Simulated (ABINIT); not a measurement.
# KBr (Pm-3m): G0W0 in ABINIT against the screening cutoff in the self-energy, part 2 of 2

Aim: move the screening cutoff in the self-energy of a G0W0 run on KBr (Pm-3m) over a wide range.

ABINIT 10.8.3; LDA and many-body steps on it, plane waves. Known limits of the many-body steps: not at the basis limit; no spin-orbit coupling; coarse k mesh.

So far. Step 2 (Screening, 2×2×2 mesh, 115 bands, screening to 176.9 eV): Local fields lower ε∞ by 15 %. On a Γ-centred mesh this coarse the value itself is usually too large, while a short band sum pulls it down. Step 5 (2.3 Ha): The gap on the mesh goes from 3.47 eV to 5.76 eV, a correction of +2.29 eV.

**6. 3.2 Ha**

Level of this step: G0W0 on LDA, plane waves, norm-conserving pseudopotentials (ABINIT).

run.abi

```
acell 3*1.0 Angstrom
rprim 
  4.043499000000 0.000000000000 0.000000000000
  0.000000000000 4.043499000000 0.000000000000
  0.000000000000 0.000000000000 4.043499000000
ntypat 2
znucl 19 35
natom 2
typat 1 2
xred 
  0.000000000000 0.000000000000 0.000000000000
  0.500000000000 0.500000000000 0.500000000000
pp_dirpath "pseudos"
pseudos "K.upf, Br.upf"
ecut 32
ngkpt 2 2 2
nshiftk 1
shiftk 0 0 0
kptopt 1
chksymbreak 0
istwfk *1
occopt 1
irdwfk 1
optdriver 4
nband 115
gwcalctyp 0
ecutsigx 32
symsigma 1
nkptgw 2
kptgw 
  0.5000000000 0.5000000000 0.0000000000
  0.0000000000 0.0000000000 0.0000000000
bdgw 
  6 10
  6 11
ecuteps 3.2
irdscr 1
ppmodel 1
indata_prefix "in"
outdata_prefix "out"
tmpdata_prefix "tmp"
```

Launch:

```bash
> OMP_NUM_THREADS=1 mpirun -n 4 abinit run.abi > log
```

Log:

```text
.Version 10.8.3 of ABINIT. v10.8.2 released Aug 2026.

 Symmetries : space group Pm -3 m (#221); Bravais cP (primitive cubic)
[... echo of the input left out ...]
== DATASET  1 ==================================================================
-   mpi_nproc: 4, omp_nthreads: 1 (-1 if OMP is not activated)

--- !DatasetInfo
iteration_state: {dtset: 1, }
dimensions: {natom: 2, nkpt: 4, mband: 115, nsppol: 1, nspinor: 1, nspden: 1, mpw: 3900, }
cutoff_energies: {ecut:  32.0, pawecutdg:  -1.0, }
[...]
Band     E0 <VxcDFT>   SigX SigC(E0)      Z dSigC/dE  Sig(E)    E-E0       E
[...]
10   6.528  -8.328  -3.363  -3.314   0.843  -0.186  -6.936   1.393   7.920
       11   6.528  -8.328  -3.363  -3.314   0.843  -0.186  -6.936   1.393   7.920

== END DATASET(S) ==============================================================
================================================================================

 -outvars: echo values of variables after computation  --------
           etotal      0.0000000000E+00
            nband         115
             nkpt           4
          spgroup         221
 [... the other variables as echoed above ...]

 Calculation completed.
```

Run time: 3.2 s. Hardware: 4 MPI ranks of Arm Neoverse V2, shared host; peak memory 0.49 GiB; 12 s of CPU time.

Numbers from this step:

```yaml
g0w0_gap_on_the_points_computed: 5.831 eV
starting_gap_on_the_mesh: 3.473 eV
k_of_the_valence_top: 0.5, 0.5, 0
k_of_the_conduction_bottom: 0, 0, 0
least_direct_g0w0_gap_on_the_computed_points: 6.117 eV
```

Against the run before, the gap moves by +0.071 eV.

**7. 4.9 Ha**

Edit run.abi of step 6 so:

```diff
@@ -35,3 +35,3 @@
   6 11
-ecuteps 3.2
+ecuteps 4.9
 irdscr 1
```

Log:

```text
.Version 10.8.3 of ABINIT. v10.8.2 released Aug 2026.

 Symmetries : space group Pm -3 m (#221); Bravais cP (primitive cubic)
[... echo of the input left out ...]
== DATASET  1 ==================================================================
-   mpi_nproc: 4, omp_nthreads: 1 (-1 if OMP is not activated)

--- !DatasetInfo
iteration_state: {dtset: 1, }
dimensions: {natom: 2, nkpt: 4, mband: 115, nsppol: 1, nspinor: 1, nspden: 1, mpw: 3900, }
cutoff_energies: {ecut:  32.0, pawecutdg:  -1.0, }
[...]
Band     E0 <VxcDFT>   SigX SigC(E0)      Z dSigC/dE  Sig(E)    E-E0       E
[...]
10   6.528  -8.328  -3.363  -3.300   0.842  -0.187  -6.926   1.403   7.930
       11   6.528  -8.328  -3.363  -3.300   0.842  -0.187  -6.926   1.403   7.930

== END DATASET(S) ==============================================================
================================================================================

 -outvars: echo values of variables after computation  --------
           etotal      0.0000000000E+00
            nband         115
             nkpt           4
          spgroup         221
 [... the other variables as echoed above ...]

 Calculation completed.
```

Run time: 6 s. Hardware: 4 MPI ranks; peak memory 0.52 GiB; 24 s of CPU time.

Numbers from this step:

* G0W0 gap on the points computed: 5.904 eV
* starting gap on the mesh: 3.473 eV
* k of the valence top: 0.5, 0.5, 0
* k of the conduction bottom: 0, 0, 0
* least direct G0W0 gap on the computed points: 6.188 eV

Against the run before, the gap moves by +0.073 eV.

**8. 6.5 Ha**

Edit run.abi of step 7 so:

```diff
@@ -35,3 +35,3 @@
   6 11
-ecuteps 4.9
+ecuteps 6.5
 irdscr 1
```

Log:

```text
.Version 10.8.3 of ABINIT. v10.8.2 released Aug 2026.

 Symmetries : space group Pm -3 m (#221); Bravais cP (primitive cubic)
[... echo of the input left out ...]
== DATASET  1 ==================================================================
-   mpi_nproc: 4, omp_nthreads: 1 (-1 if OMP is not activated)

--- !DatasetInfo
iteration_state: {dtset: 1, }
dimensions: {natom: 2, nkpt: 4, mband: 115, nsppol: 1, nspinor: 1, nspden: 1, mpw: 3900, }
cutoff_energies: {ecut:  32.0, pawecutdg:  -1.0, }
[...]
Band     E0 <VxcDFT>   SigX SigC(E0)      Z dSigC/dE  Sig(E)    E-E0       E
[...]
10   6.528  -8.328  -3.363  -3.299   0.842  -0.187  -6.925   1.403   7.931
       11   6.528  -8.328  -3.363  -3.299   0.842  -0.187  -6.925   1.403   7.931

== END DATASET(S) ==============================================================
================================================================================

 -outvars: echo values of variables after computation  --------
           etotal      0.0000000000E+00
            nband         115
             nkpt           4
          spgroup         221
 [... the other variables as echoed above ...]

 Calculation completed.
```

The job ended after 10 s (4 MPI ranks; peak memory 0.72 GiB).

Numbers from this step:

- G0W0 gap on the points computed: 5.911 eV
- starting gap on the mesh: 3.473 eV
- k of the valence top: 0.5, 0.5, 0
- k of the conduction bottom: 0, 0, 0
- least direct G0W0 gap on the computed points: 6.195 eV

Against the run before, the gap moves by +0.007 eV.

**9. Side by side**

Times are wall times on 4 MPI ranks of Arm Neoverse V2, shared host, good to a factor of about two. A run's time includes the screening step that it read.

| run | mesh | bands | screening cutoff (eV) | DFT gap (eV) | gap on the mesh (eV) | direct (eV) | ε∞ used | time |
| --- | --- | --- | --- | --- | --- | --- | --- | --- |
| 0.7 Ha | 2×2×2 | 115 | 19 | 3.473 | 5.753 | 6.056 | 3.77 | 7.5 s |
| 1.3 Ha | 2×2×2 | 115 | 35.4 | 3.473 | 5.639 | 5.946 | 3.77 | 7.5 s |
| 2.3 Ha | 2×2×2 | 115 | 62.6 | 3.473 | 5.760 | 6.050 | 3.77 | 7.7 s |
| 3.2 Ha | 2×2×2 | 115 | 87.1 | 3.473 | 5.831 | 6.117 | 3.77 | 8.2 s |
| 4.9 Ha | 2×2×2 | 115 | 133.3 | 3.473 | 5.904 | 6.188 | 3.77 | 11 s |
| 6.5 Ha | 2×2×2 | 115 | 176.9 | 3.473 | 5.911 | 6.195 | 3.77 | 15 s |

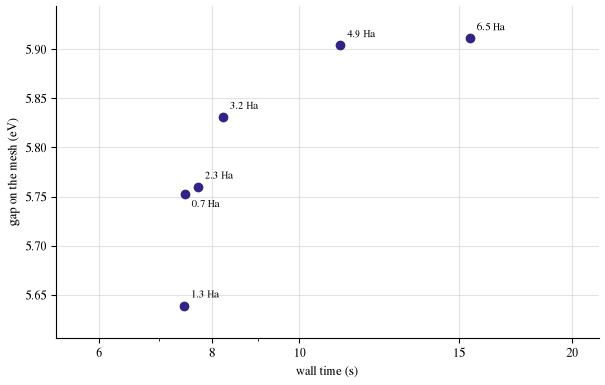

Result against wall time.

**10. Summary of results**

```json
{
  "0.7 Ha": "5.753 eV",
  "1.3 Ha": "5.639 eV",
  "2.3 Ha": "5.760 eV",
  "3.2 Ha": "5.831 eV",
  "4.9 Ha": "5.904 eV",
  "6.5 Ha": "5.911 eV",
  "known limits": "not at the basis limit; no spin-orbit coupling; coarse k mesh"
}
```

**Reading.** The setting moved: screening cutoff in the self-energy. From 0.7 Ha to 6.5 Ha the gap moves by +0.16 eV, for 2.1 times the time, not steadily: it passes through 5.64 eV. It holds to 0.03 eV from 4.9 Ha on. Bands and screening cutoff are coupled, so a series along one setting does not show full convergence. Bands and cutoff are finite, so the gap is not at the basis limit. The miss can reach some tenths of an eV and take either sign; the mesh is an error of its own. In the G0W0 runs levels were corrected at 2 k points alone, so a gap called «on the mesh» is the least over those, and an edge elsewhere would be missed. The 2×2×2 mesh is coarse for this cell, which bears on the long-range parts of exchange and screening. The many-body steps are scalar-relativistic: spin-orbit coupling is not in them.

[Paths, hosts, dates, memory and timing lines, banners, echoed tables and standing remarks are left out of the program output.]

[Logs are printed without paths, hosts, clocks, repeated set-up lines and the standing remarks that a program may print on its own settings, such as how far it seeks lower states.]

[Runs of the session that timed out or met a known fault of the program may be left out.]

[Hosts, paths, dates, database ids (printed as entryN), source tags and the programs' standing remarks are cut or masked in the printed files.]

[G0W0 gaps are taken among the corrected bands and points alone; a level outside them can change the order at an edge.]

[Where the unnamed code stands beside ABINIT at settings called matched, ABINIT's density can come from a denser mesh and the files from another edition; pairs whose starting gaps differed by over 0.03 eV were left out, so agreement reads better than it is.]
